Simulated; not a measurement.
Consider Al (slab).

Input file:

```
crystal:
  lattice:
    - [5.6336864727, 0.0, 0.0]
    - [-2.8168432363, 4.8789156023, 0.0]
    - [0.0, 0.0, 20.0321727095]
  atoms:
    - { symbol: Al, position: [0.3333333333, 0.1666666667, 0.1996787896] }
    - { symbol: Al, position: [0.3333333333, 0.6666666667, 0.1996787896] }
    - { symbol: Al, position: [0.8333333333, 0.1666666667, 0.1996787896] }
    - { symbol: Al, position: [0.8333333333, 0.6666666667, 0.1996787896] }
    - { symbol: Al, position: [0.1666666667, 0.3333333333, 0.3128097176] }
    - { symbol: Al, position: [0.1666666667, 0.8333333333, 0.3128097176] }
    - { symbol: Al, position: [0.6666666667, 0.3333333333, 0.3128097176] }
    - { symbol: Al, position: [0.6666666667, 0.8333333333, 0.3128097176] }
    - { symbol: Al, position: [0.0, 0.0, 0.4259234799] }
    - { symbol: Al, position: [0.0, 0.5, 0.4259234799] }
    - { symbol: Al, position: [0.5, 0.0, 0.4259234799] }
    - { symbol: Al, position: [0.5, 0.5, 0.4259234799] }
    - { symbol: Al, position: [0.3333333333, 0.1666666667, 0.5191458091] }
basis:
  ecutwfc: 420
kpoints:
  mp_grid: { grid: [6, 6, 1] }
hamiltonian:
  xc: lda
scf:
  occupations: { method: gaussian, width: 0.1 }
output:
  forces: true
  eigenvalues: true
  write_density: true
  write_potential: true
  elf: true
  volumetric_format: npy
relax:
  adjacent_minimum: "off"
  f_tol: 0.025
  max_steps: 16
  constraints:
    - { sites: [0, 1, 2, 3, 4, 5, 6, 7, 8, 9, 10, 11] }
    - { sites: [12], fix: xy }
efield:
  axis: 3
  dipole_correction: true
  ramp_width: 0.04
```

Run with:

```sh
dft run input.yaml --threads 4 --pin off --max-ram 12288MiB --backend cpu --events-out ev --progress --plain --runs-dir out
```

The fields are those of the run's last geometry, not of the input's.

A point of a scan over the structure, not its minimum; computed without spin polarisation.

Theory: DFT LDA, scalar-relativistic, plane waves, PAW.

Question: What will maps of the valence pseudo-density and electron localisation function show?

Answer: Al–Al (2.82 Å): ρ at the midpoint is about 0.21 e/Å³; the ELF peaks at about 0.70 between the atoms.

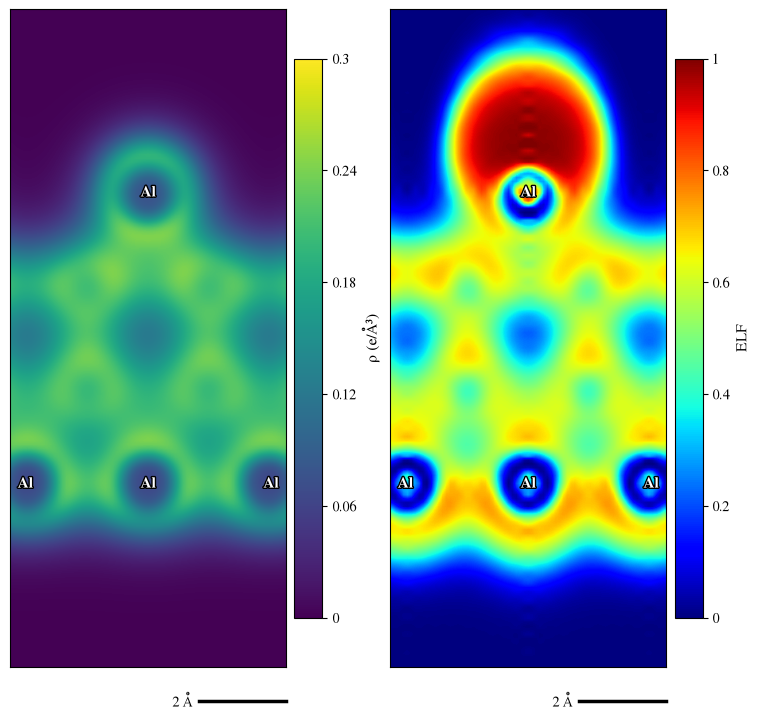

Computed valence pseudo-density and electron localisation function on the (100) plane of the calculation cell, a cut from vacuum to vacuum, in this order. Atoms just off the plane (Al, 0.8 Å away) can leave unmarked features too.

In a PAW calculation such maps are meaningful between the atoms, not at the nuclei.

Timing: the LDA relaxation behind this (13 atoms in its input) needed 24 s (wall time) on 4 threads of Arm Neoverse N1, with a peak memory of 0.73 GiB. The host was shared, so the time is rough. The program was a development build.
